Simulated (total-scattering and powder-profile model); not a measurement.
# ScBi: one structure, two pair distribution functions

ScBi (space group Fm3̄m, No. 225), with a = 6.024 Å (computed by DFT). Both functions were computed from this structure, cut at Q = 20 Å⁻¹.

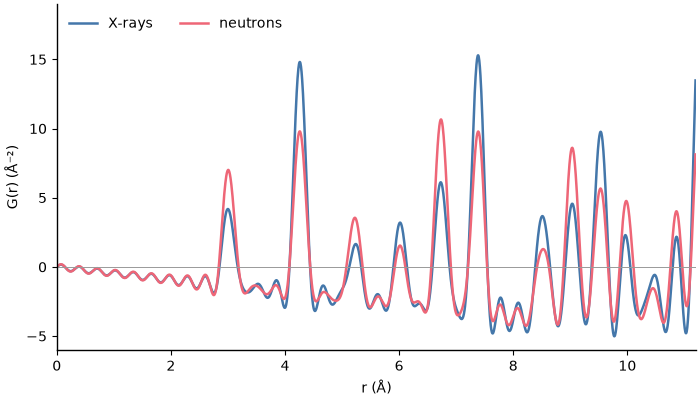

Every pair of atoms contributes at the same distance to both curves, but not with the same weight, since it counts by the product of what both atoms scatter. Bi–Bi pairs, nearest at 4.26 Å, have a weight of 2.55 with X-rays and 0.67 with neutrons (1 would be a pair of average scatterers). X-rays weigh atoms by their electrons (Bi 83 and Sc 21), neutrons by nuclear scattering lengths (Bi 8.5 fm and Sc 12.3 fm). Whether ScBi takes this structure at room conditions isn't tested here.
